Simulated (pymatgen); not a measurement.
# LiCoPO₄ seen with X-rays and with neutrons

LiCoPO₄, tetragonal, space group I4̄ (No. 82), with a = 4.829 Å and c = 7.446 Å (computed by DFT). Both patterns were computed from this one structure by kinematic theory, for Co Kα radiation (1.7903 Å) and neutrons of 2.41 Å (nuclear scattering alone). The axis d doesn’t depend on the wavelength, so lines of the same planes stand at the same place.

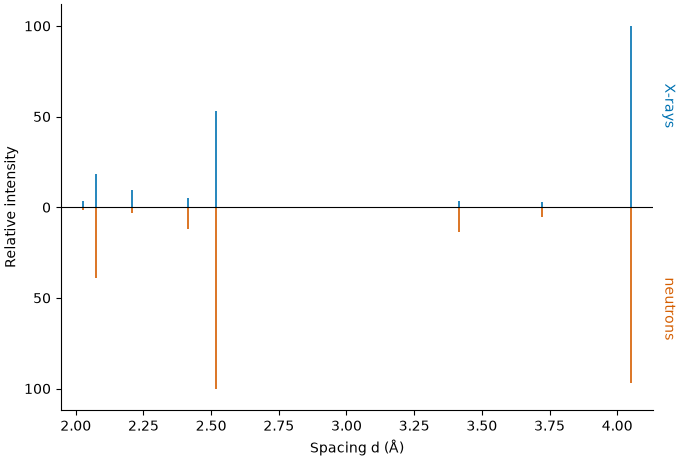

In the range that both cover, (101) (d = 4.051 Å) is the strongest line with X-rays and (112) (d = 2.516 Å) with neutrons. (112) goes from 53 % with X-rays to 100 % with neutrons. X-rays scatter from electrons, so Co with 27 of them outweighs Li with 3, and the atoms' scattering falls off towards small d. Neutrons scatter from nuclei, without such a fall-off, and with scattering lengths that have nothing to do with the number of electrons: 2.5 fm for Co, 5.1 fm for P, 5.8 fm for O and −1.9 fm for Li. The negative sign of Li means a phase opposite to that of the other nuclei. The X-ray pattern was computed with B factors of 1.2 to 2.5 Å², the neutron pattern with B factors of 1.4 to 2.1 Å². Both patterns are scaled to their strongest line in the range shown; lines under about 0.5 % are missing. The structure is taken as given: this run doesn't tell whether it is the form that the compound takes at room conditions.

What the underlying runs cost (pymatgen, LiCoPO4), all on 1 thread of Arm Neoverse V2, shared host:

| run | wall time |
| --- | --- |
| X-ray powder pattern | 1.2 s |
| neutron powder pattern | 1.3 s |
